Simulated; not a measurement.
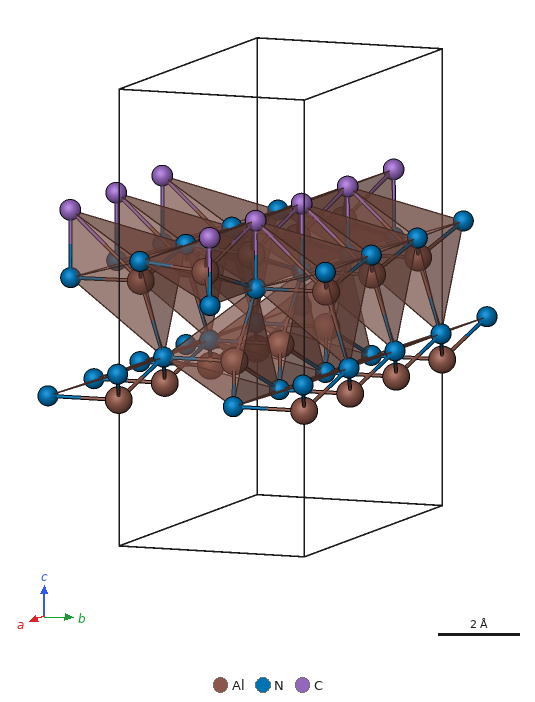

The structure as given in the input (polyhedral view of the 3 × 1 repeat of the cell, with the vacuum cut short, seen slightly off an axis; polyhedra are completed across the faces of the cell). An atom can appear more than once, as a periodic image.

# Geometry relaxation of Al4CN4 (part 1 of 3)

The run: geometry relaxation of Al4CN4 (slab, 9 atoms in the cell). Method and program: DFT LDA, scalar-relativistic, plane waves, PAW, PAW set soft_1, spin-polarised.

The structure derives from an entry of the Crystallography Open Database. The input holds or restrains some coordinates. Forces given for the steps count only the free coordinates.

### Input file
```yaml
crystal:
  lattice:
    - [3.0886572979, 0.0, 0.0]
    - [0.0, 4.9430255631, 0.0]
    - [0.0, 0.0, 19.003915434]
  atoms:
    - { symbol: Al, position: [0.0, 0.9984939568, 0.2104829404] }
    - { symbol: "N", position: [0.0, 0.6165060432, 0.2104829404] }
    - { symbol: Al, position: [0.5, 0.4984939568, 0.2574005645] }
    - { symbol: "N", position: [0.5, 0.1165060432, 0.2574005645] }
    - { symbol: Al, position: [0.5, 0.9929021015, 0.3562167231] }
    - { symbol: "N", position: [0.5, 0.6149997366, 0.3550637855] }
    - { symbol: Al, position: [0.0, 0.4656985153, 0.3862255924] }
    - { symbol: "N", position: [0.0, 0.1126057703, 0.3948615463] }
    - { symbol: C, position: [0.5, 0.6126057703, 0.4444197523], spin: 2.0 }
basis:
  ecutwfc: 420
kpoints:
  mp_grid: { grid: [9, 6, 1] }
hamiltonian:
  xc: lda
  pseudopotentials: { kind: paw, paw: { folder: soft_1 } }
scf:
  occupations: { method: gaussian, width: 0.05 }
output:
  forces: true
  eigenvalues: true
  populations: true
  write_density: true
  write_potential: true
  elf: true
  volumetric_format: npy
magnetization:
  spin_polarized: true
relax:
  adjacent_minimum: "off"
  f_tol: 0.025
  max_steps: 16
  constraints: [{ sites: [0, 1, 2, 3, 4, 5, 6, 7] }, { sites: [8], fix: xy }]
efield:
  axis: 3
  dipole_correction: true
  ramp_width: 0.04
```

Hardware: 2 threads of Intel Xeon @ 2.50GHz (Skylake/Cascade Lake), 192 GiB of memory available, shared host.

Launched with:
```bash
dft run input.yaml --threads 2 --pin off --max-ram 6144MiB --backend cpu --events-out ev --progress --plain --runs-dir out
```

### Log
```
Warning: [file] the record states the generating functional pbe (its physics header spells it `PBE`), which answers neither for hamiltonian.xc's functional nor for the lda family's — results may be inconsistent (PPs are generated against a specific XC)
Warning: [file] the record states the generating functional pbe (its physics header spells it `PBE`), which answers neither for hamiltonian.xc's functional nor for the lda family's — results may be inconsistent (PPs are generated against a specific XC)
Warning: [file] the record states the generating functional pbe (its physics header spells it `PBE`), which answers neither for hamiltonian.xc's functional nor for the lda family's — results may be inconsistent (PPs are generated against a specific XC)
Engine: dft, x86_64-unknown-linux-gnu
Pseudopotentials: kind: paw
Pseudopotential: Al, paw, valence charge 3, recommended cutoff 420 eV (normal), [file]
Pseudopotential: N, paw, valence charge 5, recommended cutoff 420 eV (normal), [file]
Pseudopotential: C, paw, valence charge 4, recommended cutoff 420 eV (normal), [file]
Functional definition: SPW92
  exchange = slater_x
  correlation = pw_c
Crystal: 9 atoms, lattice volume = 290.139 Å³
Basis set: ecut = 420 eV, 5657 PW (Γ)
Bands: 28, of which v1, the nominal top of the filled ones, is band 18 counted from 1 (17 counted from 0)
Symmetry: 2 space group operations
k-points: 20 of 54 (time reversal used)
Non-local potential: Al, projectors of the file, l = 0: 2, l = 1: 2, l = 2: 1
Non-local potential: N, projectors of the file, l = 0: 2, l = 1: 2, l = 2: 1
Non-local potential: C, projectors of the file, l = 0: 2, l = 1: 2, l = 2: 1
PAW form: soft (Blöchl's): semilocal exchange-correlation on the pseudo side does not see the compensation charge
PAW frozen core: Al, regenerated for the run's functional, and the local potential with it (the file was generated under x = pbe(κ = 0.804, μ = 0.2195149727645171), c = pbe(β = 0.06672455060314922))
PAW frozen core: N, regenerated for the run's functional, and the local potential with it (the file was generated under x = pbe(κ = 0.804, μ = 0.2195149727645171), c = pbe(β = 0.06672455060314922))
PAW frozen core: C, regenerated for the run's functional, and the local potential with it (the file was generated under x = pbe(κ = 0.804, μ = 0.2195149727645171), c = pbe(β = 0.06672455060314922))
PAW one-centre angular grid: Al, 110 points (default); XC on 64 Gauss nodes
PAW one-centre angular grid: N, 110 points (default); XC on 64 Gauss nodes
PAW one-centre angular grid: C, 110 points (default); XC on 64 Gauss nodes
Initial density: superposition of atomic densities (neutral atoms: chi_scale 0, normalization atom)
Starting moments: Σ|m| = 2 μB on 1 of 9 sites
Initial wavefunctions: pseudopotential atomic-orbital guess
Functional: x = slater, c = lda
SCF iter   1: F=—  HF=-3802.475758 eV  |F-HF|=—  |Δ(HF+E_count)|=         —  Δρ=5.03e-2 (↑5.03e-2 ↓4.90e-2)  dr2=3.75e1  dr2_m=2.63e-1  M=1.254 μB ∫|m|=1.325 μB  β_m=0.30  ethr=3.10e-3  p=-0.000 e·Å  D=-8.91e-7 V/Å  ΔV_dip=0.00 eV  dr2_dipole=1.80e-1  V_vac-E_F(+/−)=9.33/9.33 eV  ⟨swp⟩=9.5  Hψ=7466  notcnv=0  defer=20
efield: sawtooth ramp at fractional position 0.8075 (placed from the atoms, in the widest stretch of the axis that holds none; the zero of the levels goes with the place), width 0.0400; the density the first Hamiltonian is built on has a dipole p = -0.000 e·Å; the dipole correction subtracts the counter field D = -8.91e-7 V/Å, which shifts the + side's vacuum level by +0.00 eV against the − side's; the planar-averaged density in the ramp window peaks in size at 2.0e-6 e/Å³
preconditioner: auto → LDOS  [metal: Δε(μ)=0.017 eV  Ē_g=13.522 eV  σ=0.050 eV  W_gap=0.19  n_scr=28 (ndim 8)  ℏωp=13.1 eV  f_vac=0.570  D(μ)=7.01/eV (n_scr^D=40)]
spin=Collinear: LDOS preconditioning applied to the charge; magnetization (m = ρ↑ − ρ↓) channel mixes plain (no charge-response kernel on spin).
SCF iter   2: F=—  HF=-3793.605624 eV  |F-HF|=—  |Δ(HF+E_count)|=    8.87e0  Δρ=2.60e-2 (↑2.60e-2 ↓2.41e-2)  dr2=8.81e0  dr2_m=2.16e-1  M=1.106 μB ∫|m|=1.179 μB  β_m=0.30  ethr=3.10e-3  p=-0.368 e·Å  D=-2.29e-1 V/Å  ΔV_dip=4.36 eV  dr2_dipole=1.01e-1  V_vac-E_F(+/−)=8.82/4.46 eV  ⟨swp⟩=4.5  Hψ=3302  notcnv=0  defer=145  κ⁻¹=1.0e0(r=1)
SCF iter   3: F=—  HF=-3792.251015 eV  |F-HF|=—  |Δ(HF+E_count)|=    1.35e0  Δρ=2.63e-2 (↑2.63e-2 ↓1.40e-2)  dr2=1.90e1  dr2_m=4.37e-1  M=0.307 μB ∫|m|=0.586 μB  β_m=0.30  ethr=3.10e-3  p=-0.481 e·Å  D=-3.00e-1 V/Å  ΔV_dip=5.70 eV  dr2_dipole=7.76e0  V_vac-E_F(+/−)=8.54/2.84 eV  ⟨swp⟩=5.7  Hψ=2780  notcnv=0  defer=143  κ⁻¹=2.2e-1(r=2)
SCF iter   4: F=—  HF=-3792.711392 eV  |F-HF|=—  |Δ(HF+E_count)|=   4.60e-1  Δρ=2.56e-2 (↑2.56e-2 ↓1.39e-2)  dr2=2.53e1  dr2_m=2.89e-1  M=0.165 μB ∫|m|=0.523 μB  β_m=0.30  ethr=3.10e-3  p=-0.507 e·Å  D=-3.16e-1 V/Å  ΔV_dip=6.00 eV  dr2_dipole=1.06e1  V_vac-E_F(+/−)=8.62/2.62 eV  ⟨swp⟩=3.6  Hψ=1562  notcnv=0  defer=141  κ⁻¹=4.7e-3(r=3)
SCF iter   5: F=—  HF=-3792.134248 eV  |F-HF|=—  |Δ(HF+E_count)|=   5.77e-1  Δρ=2.13e-2 (↑2.13e-2 ↓1.28e-2)  dr2=1.85e1  dr2_m=1.58e-1  M=0.112 μB ∫|m|=0.507 μB  β_m=0.30  ethr=3.10e-3  p=-0.474 e·Å  D=-2.96e-1 V/Å  ΔV_dip=5.62 eV  dr2_dipole=7.82e0  V_vac-E_F(+/−)=8.25/2.63 eV  ⟨swp⟩=3.9  Hψ=1745  notcnv=0  defer=138  κ⁻¹=3.6e-4(r=4)
SCF iter   6: F=—  HF=-3791.331984 eV  |F-HF|=—  |Δ(HF+E_count)|=   8.02e-1  Δρ=9.45e-3 (↑9.45e-3 ↓8.13e-3)  dr2=2.16e0  dr2_m=3.27e-2  M=0.718 μB ∫|m|=0.792 μB  β_m=0.30  ethr=3.10e-3  p=-0.367 e·Å  D=-2.29e-1 V/Å  ΔV_dip=4.35 eV  dr2_dipole=8.26e-1  V_vac-E_F(+/−)=7.42/3.07 eV  ⟨swp⟩=3.8  Hψ=1928  notcnv=0  defer=134  κ⁻¹=1.5e-4(r=5)
SCF iter   7: F=—  HF=-3791.215127 eV  |F-HF|=—  |Δ(HF+E_count)|=   1.17e-1  Δρ=6.11e-3 (↑6.11e-3 ↓5.32e-3)  dr2=2.62e-1  dr2_m=3.59e-2  M=0.766 μB ∫|m|=0.803 μB  β_m=0.30  ethr=3.10e-3  p=-0.318 e·Å  D=-1.98e-1 V/Å  ΔV_dip=3.77 eV  dr2_dipole=6.56e-2  V_vac-E_F(+/−)=6.99/3.22 eV  ⟨swp⟩=2.0  Hψ=1255  notcnv=0  defer=136  κ⁻¹=7.1e-5(r=6)
SCF iter   8: F=—  HF=-3791.235255 eV  |F-HF|=—  |Δ(HF+E_count)|=   2.01e-2  Δρ=3.48e-3 (↑2.97e-3 ↓3.48e-3)  dr2=1.94e-1  dr2_m=1.97e-2  M=0.731 μB ∫|m|=0.770 μB  β_m=0.30  ethr=7.29e-4  p=-0.313 e·Å  D=-1.95e-1 V/Å  ΔV_dip=3.70 eV  dr2_dipole=8.24e-2  V_vac-E_F(+/−)=6.88/3.17 eV  ⟨swp⟩=3.0  Hψ=1853  notcnv=0  defer=140  κ⁻¹=5.4e-5(r=7)
SCF iter   9: F=—  HF=-3791.243382 eV  |F-HF|=—  |Δ(HF+E_count)|=   8.13e-3  Δρ=2.62e-3 (↑2.20e-3 ↓2.62e-3)  dr2=1.20e-1  dr2_m=1.20e-2  M=0.714 μB ∫|m|=0.755 μB  β_m=0.30  ethr=5.40e-4  p=-0.300 e·Å  D=-1.87e-1 V/Å  ΔV_dip=3.56 eV  dr2_dipole=5.35e-2  V_vac-E_F(+/−)=6.81/3.25 eV  ⟨swp⟩=3.1  Hψ=1355  notcnv=0  defer=139  κ⁻¹=1.6e-5(r=8)
SCF iter  10: F=—  HF=-3791.243695 eV  |F-HF|=—  |Δ(HF+E_count)|=   3.13e-4  Δρ=1.85e-3 (↑1.85e-3 ↓1.78e-3)  dr2=5.89e-2  dr2_m=7.27e-3  M=0.709 μB ∫|m|=0.750 μB  β_m=0.30  ethr=3.33e-4  p=-0.285 e·Å  D=-1.78e-1 V/Å  ΔV_dip=3.37 eV  dr2_dipole=2.57e-2  V_vac-E_F(+/−)=6.72/3.35 eV  ⟨swp⟩=2.2  Hψ=1281  notcnv=0  defer=138  κ⁻¹=2.7e-6(r=8)
SCF iter  11: F=—  HF=-3791.243469 eV  |F-HF|=—  |Δ(HF+E_count)|=   2.26e-4  Δρ=1.52e-3 (↑1.29e-3 ↓1.52e-3)  dr2=2.33e-2  dr2_m=4.40e-3  M=0.695 μB ∫|m|=0.738 μB  β_m=0.30  ethr=1.64e-4  p=-0.269 e·Å  D=-1.67e-1 V/Å  ΔV_dip=3.18 eV  dr2_dipole=9.33e-3  V_vac-E_F(+/−)=6.69/3.51 eV  ⟨swp⟩=3.6  Hψ=1498  notcnv=0  defer=138  κ⁻¹=3.6e-6(r=8)
SCF iter  12: F=—  HF=-3791.244654 eV  |F-HF|=—  |Δ(HF+E_count)|=   1.18e-3  Δρ=1.18e-3 (↑1.02e-3 ↓1.18e-3)  dr2=1.49e-2  dr2_m=2.59e-3  M=0.689 μB ∫|m|=0.733 μB  β_m=1.20  ethr=6.47e-5  p=-0.264 e·Å  D=-1.64e-1 V/Å  ΔV_dip=3.12 eV  dr2_dipole=6.03e-3  V_vac-E_F(+/−)=6.70/3.58 eV  ⟨swp⟩=1.7  Hψ=1179  notcnv=0  defer=138
Mixer restart at iter 12: flushing history
spin-set hold released at iteration 12 (site moments contracting): the magnetisation degrees of freedom join the quasi-Newton model from the next iteration; the mixer history was flushed
SCF iter  13: F=—  HF=-3791.246744 eV  |F-HF|=—  |Δ(HF+E_count)|=   2.09e-3  Δρ=4.89e-4 (↑4.89e-4 ↓3.95e-4)  dr2=7.92e-3  dr2_m=3.75e-5  M=0.677 μB ∫|m|=0.724 μB  β_m=0.33  ethr=4.13e-5  p=-0.258 e·Å  D=-1.61e-1 V/Å  ΔV_dip=3.06 eV  dr2_dipole=2.93e-3  V_vac-E_F(+/−)=6.72/3.65 eV  ⟨swp⟩=2.6  Hψ=1875  notcnv=0  defer=136
density mixer auto → msr1: a metal under ldos (density of states about μ 0.61 of a free-electron gas's, 28 screened modes)
SCF iter  14: F=—  HF=-3791.245880 eV  |F-HF|=—  |Δ(HF+E_count)|=   8.64e-4  Δρ=5.95e-4 (↑5.95e-4 ↓4.18e-4)  dr2=3.53e-3  dr2_m=4.17e-4  M=0.674 μB ∫|m|=0.722 μB  β_m=0.67  ethr=2.20e-5  p=-0.252 e·Å  D=-1.57e-1 V/Å  ΔV_dip=2.99 eV  dr2_dipole=1.07e-3  V_vac-E_F(+/−)=6.72/3.73 eV  ⟨swp⟩=1.9  Hψ=1171  notcnv=0  defer=136
SCF iter  15: F=—  HF=-3791.245972 eV  |F-HF|=—  |Δ(HF+E_count)|=   9.15e-5  Δρ=2.25e-4 (↑1.85e-4 ↓2.25e-4)  dr2=5.76e-4  dr2_m=7.16e-6  M=0.676 μB ∫|m|=0.724 μB  β_m=0.59  ethr=9.82e-6  p=-0.243 e·Å  D=-1.51e-1 V/Å  ΔV_dip=2.88 eV  dr2_dipole=4.71e-7  V_vac-E_F(+/−)=6.72/3.84 eV  ⟨swp⟩=2.9  Hψ=1797  notcnv=0  defer=139
SCF iter  16: F=—  HF=-3791.245920 eV  |F-HF|=—  |Δ(HF+E_count)|=   5.23e-5  Δρ=1.43e-4 (↑1.13e-4 ↓1.43e-4)  dr2=2.35e-4  dr2_m=3.64e-6  M=0.677 μB ∫|m|=0.724 μB  β_m=0.56  ethr=1.60e-6  p=-0.243 e·Å  D=-1.52e-1 V/Å  ΔV_dip=2.88 eV  dr2_dipole=4.87e-8  V_vac-E_F(+/−)=6.72/3.84 eV  ⟨swp⟩=2.2  Hψ=1718  notcnv=0  defer=139
SCF iter  17: F=—  HF=-3791.245921 eV  |F-HF|=—  |Δ(HF+E_count)|=   1.45e-6  Δρ=8.62e-5 (↑6.18e-5 ↓8.62e-5)  dr2=9.07e-5  dr2_m=1.39e-6  M=0.677 μB ∫|m|=0.724 μB  β_m=0.57  ethr=6.53e-7  p=-0.244 e·Å  D=-1.52e-1 V/Å  ΔV_dip=2.89 eV  dr2_dipole=8.49e-6  V_vac-E_F(+/−)=6.72/3.83 eV  ⟨swp⟩=2.3  Hψ=1354  notcnv=0  defer=139
SCF iter  18: F=—  HF=-3791.245941 eV  |F-HF|=—  |Δ(HF+E_count)|=   1.98e-5  Δρ=3.92e-5 (↑2.39e-5 ↓3.92e-5)  dr2=1.72e-5  dr2_m=8.03e-7  M=0.677 μB ∫|m|=0.725 μB  β_m=0.67  ethr=2.52e-7  p=-0.244 e·Å  D=-1.52e-1 V/Å  ΔV_dip=2.89 eV  dr2_dipole=1.85e-6  V_vac-E_F(+/−)=6.73/3.84 eV  ⟨swp⟩=1.9  Hψ=1306  notcnv=0  defer=139
iter 19 did not close the SCF: its close was put off for the exchange–correlation potential of the local minority spin (scf_convergence_deferred on its scf_iter line)
SCF iter  19: F=-3791.245955 eV  HF=-3791.245953 eV  |F-HF|=2.43e-6  |Δ(HF+E_count)|=   1.17e-5  Δρ=9.45e-6 (↑7.28e-6 ↓9.45e-6)  dr2=6.53e-7  dr2_m=8.88e-8  M=0.678 μB ∫|m|=0.725 μB  β_m=0.72  ethr=4.34e-8  p=-0.244 e·Å  D=-1.52e-1 V/Å  ΔV_dip=2.89 eV  dr2_dipole=4.13e-8  V_vac-E_F(+/−)=6.73/3.84 eV  ⟨swp⟩=28.9  Hψ=13705  notcnv=0
iter 20 did not close the SCF: its close was put off for an unfilled level that stood over its bar (scf_convergence_deferred on its scf_iter line)
SCF iter  20: F=-3791.245955 eV  HF=-3791.245955 eV  |F-HF|=2.69e-7  |Δ(HF+E_count)|=   2.54e-6  Δρ=2.86e-6 (↑2.86e-6 ↓2.77e-6)  dr2=8.00e-8  dr2_m=9.11e-9  M=0.678 μB ∫|m|=0.725 μB  β_m=0.69  ethr=1.81e-9  p=-0.244 e·Å  D=-1.52e-1 V/Å  ΔV_dip=2.89 eV  dr2_dipole=3.70e-9  V_vac-E_F(+/−)=6.73/3.84 eV  ⟨swp⟩=14.0  Hψ=9157  notcnv=0
SCF iter  21: F=-3791.245955 eV  HF=-3791.245955 eV  |F-HF|=4.75e-8  |Δ(HF+E_count)|=   2.64e-7  Δρ=1.41e-6 (↑1.41e-6 ↓1.22e-6)  dr2=1.69e-8  dr2_m=1.47e-9  M=0.678 μB ∫|m|=0.726 μB  ethr=2.22e-10  p=-0.244 e·Å  D=-1.52e-1 V/Å  ΔV_dip=2.89 eV  dr2_dipole=5.54e-10  V_vac-E_F(+/−)=6.73/3.84 eV  ⟨swp⟩=11.2  Hψ=8392  notcnv=0
SCF 1 converged in 21 iterations: F = -3791.245955 eV  dr2 = 1.69e-8
  greatest PAW one-centre occupation: 0.796 electrons in one spin orbital (limit 2), on the N atom at site 5 (counted from 0), in its partial waves of l = 0
relax step   1: F+E_penalty+E_count = -3791.24595546 eV  Δ(F+E_penalty+E_count) = +0.000e0 eV  max|allowed force component| = 9.977e-1 eV/Å  Δτ_max = 0.0000 Å  (21 SCF iters, dr2 threshold 1.56e-5 eV, accepted)
Initial density: handed on by an earlier stage of this run
Starting moments: Σ|m| = 2 μB on 1 of 9 sites; this step starts from the density that it was given
Initial wavefunctions: those handed on with the density
iter 1 solved again at ethr=3.24e-5 eV; its pass at ethr=3.10e-3 eV (dr2=1.17e-2 eV) is discarded
```

Timing: the LDA relaxation behind this (9 atoms in its input) needed 3.5 min of wall time on 2 threads of Intel Xeon Platinum 8259CL (Skylake/Cascade Lake). The machine was shared with other jobs. The program was a development build.
